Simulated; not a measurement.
# Formation energy of Li_i in BaLiF₃

A Li interstitial, placed in a void with 6 neighbours (Li_i) in BaLiF₃ (Pm3̄m), in a supercell of 80 atoms. The energies are r²SCAN results of an electronic-structure code, at geometries from PBEsol. Formation energies are given with chemical potentials of the pure elements. For Li this is the Li-rich limit, where the defect costs the least; other conditions shift all charge states alike. Each straight piece belongs to one charge state, whose charge is the slope; dots mark the transition levels.

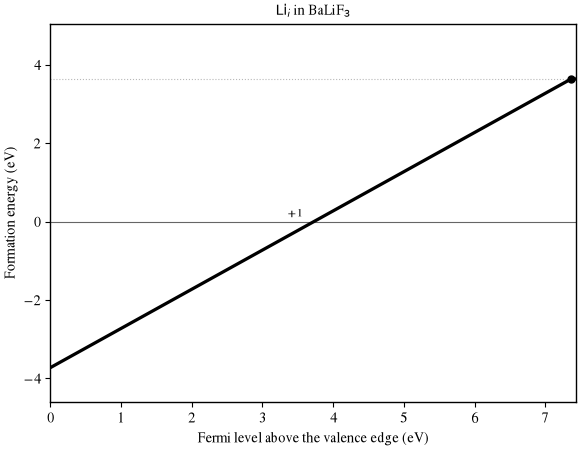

From the valence edge to the conduction edge the lowest charge state goes +1 → 0. The transition level is ε(+1/0) = 7.37 eV, counted from the valence edge. ε(+1/0) lies so close to a band edge that a cell of 80 atoms can't tell it from a shallow level. The formation energy is negative below about 3.7 eV; the crystal would take up the defect until the Fermi level leaves that range.

Charge states from +1 to −1 were run. In charge state −1 carriers would sit in a band of the host, so it is left out. Only this site was run; in some charge states another one may be lower. The corrections for finite cell size reach 0.19 eV. The gap is 7.43 eV in r²SCAN, as a rule still less than the measured one. The host's structure is taken as given; whether BaLiF₃ has it at room conditions isn't tested.

Values given without a source come from calculations.

Wall times in the study that this comes from, which may hold more runs than are used here, all on 4 threads of Intel Xeon 6975P-C (Granite Rapids), shared host:

| run | level | formula | atoms | charge | k-mesh | cutoff | wall time |
| --- | --- | --- | --- | --- | --- | --- | --- |
| SCF | r2SCAN | Ba16Li17F48 | 81 | -1 | 1×1×1 | 500 eV | 23 s |
| SCF and fields at the nuclei | r2SCAN, spin-polarised | Ba16Li17F48 | 81 | 0 | 1×1×1 | 500 eV | 72 s |
| SCF | r2SCAN | Ba16Li17F48 | 81 | +1 | 1×1×1 | 500 eV | 22 s |
| SCF and fields at the nuclei | r2SCAN, spin-polarised | Ba16Li17F48 | 81 | -1 | 1×1×1 | 500 eV | 73 s |
| SCF | r2SCAN | BaLiF3 | 10 | 0 | 2×2×2 | 500 eV | 0.85 s |
| SCF and bands | r2SCAN | BaLiF3 | 5 | 0 | 7×7×7 | 500 eV | 1.5 s |
| place-levels (post-processing) | r2SCAN | Ba16Li17F48 | 81 | 0 | – | – | 0.22 s |

Each time is that of one step. Some steps read the files of earlier runs, which need not all be listed here.
